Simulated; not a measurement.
# N_F in LiF: formation energy and charge states

N on an F site (N_F) in LiF (Fm3̄m), in a supercell of 54 atoms, by PBEsol. Formation energies are given with chemical potentials of the pure elements. For F that is the F-rich limit. Other conditions shift all charge states alike, by an amount that depends on the compounds of N too. Each straight piece belongs to one charge state, whose charge is the slope; dots mark the transition levels.

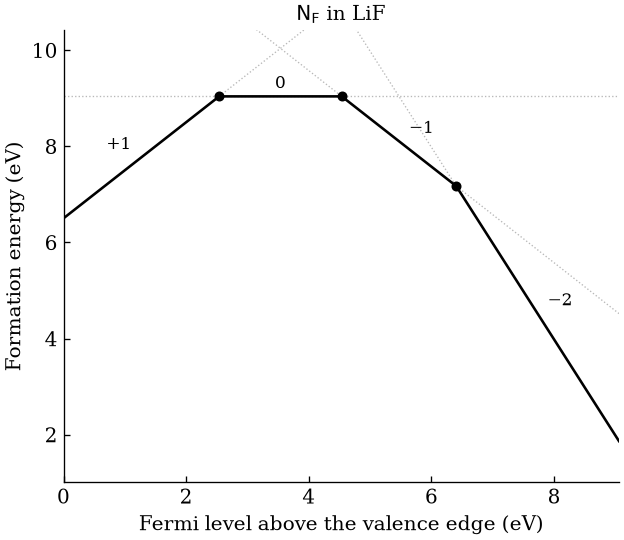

As the Fermi level rises through the gap, the lowest state goes +1 → 0 → −1 → −2. The transition levels are ε(+1/0) = 2.54 eV, ε(0/−1) = 4.54 eV and ε(−1/−2) = 6.40 eV above the valence edge.

```
charge state  formation energy at the valence edge (eV)  at the conduction edge (eV)
          +1                                       6.50                        15.56
           0                                       9.04                         9.04
          −1                                      13.58                         4.52
          −2                                      19.98                         1.87
```

Charge states from +1 to −2 were run. The corrections for finite cell size reach 1.27 eV. The gap of 9.06 eV is that of PBEsol, which is as a rule too small; with a hybrid functional levels can move by an eV or more too. The chemical potential of N is that of the pure element; where a compound with the host's elements holds it more firmly, the true limit is lower, which raises all these energies alike and leaves the levels alone.

Unless a measurement is named, the values are calculated.

Measured cost of this study's runs, whether or not they are used above, all on 4 threads of Arm Neoverse V1, shared host:

| run | level | formula | atoms | charge | k-mesh | cutoff | runs | wall time |
| --- | --- | --- | --- | --- | --- | --- | --- | --- |
| relaxation of atoms | PBEsol | Li27NF26 | 54 | -2 | 1×1×1 | 420 eV | 1 | 23 s |
| relaxation of atoms | PBEsol, spin-polarised | Li27NF26 | 54 | -1 | 1×1×1 | 420 eV | 1 | 66 s |
| relaxation of atoms | PBEsol | Li27NF26 | 54 | 0 | 1×1×1 | 420 eV | 1 | 43 s |
| relaxation of atoms | PBEsol, spin-polarised | Li27NF26 | 54 | 0 | 1×1×1 | 420 eV | 1 | 59 s |
| relaxation of atoms | PBEsol, spin-polarised | Li27NF26 | 54 | +1 | 1×1×1 | 420 eV | 2 | 48 s to 2 min each |
| SCF and bands | PBEsol | LiF | 2 | 0 | 3×3×3 | 420 eV | 1 | 0.63 s |
| SCF, from a saved state | PBEsol | Li27NF26 | 54 | -2 | 2×2×2 | 420 eV | 1 | 29 s |
| SCF, from a saved state | PBEsol | Li27NF26 | 54 | 0 | 2×2×2 | 420 eV | 5 | 36 to 53 s each |
| SCF and fields at the nuclei, from a saved state | PBEsol, spin-polarised | Li27NF26 | 54 | -1 | 2×2×2 | 420 eV | 1 | 70 s |
| SCF and fields at the nuclei, from a saved state | PBEsol, spin-polarised | Li27NF26 | 54 | 0 | 2×2×2 | 420 eV | 1 | 92 s |
| SCF and fields at the nuclei, from a saved state | PBEsol, spin-polarised | Li27NF26 | 54 | +1 | 2×2×2 | 420 eV | 2 | 72 s to 2.5 min each |
| SCF and bands | PBEsol | LiF | 2 | 0 | 6×6×6 | 420 eV | 1 | 0.87 s |
| place-levels (post-processing) | PBEsol | Li27NF26 | 54 | 0 | – | – | 1 | 0.75 s |

Each time is that of one step. Some steps read the files of earlier runs, which need not all be listed here.
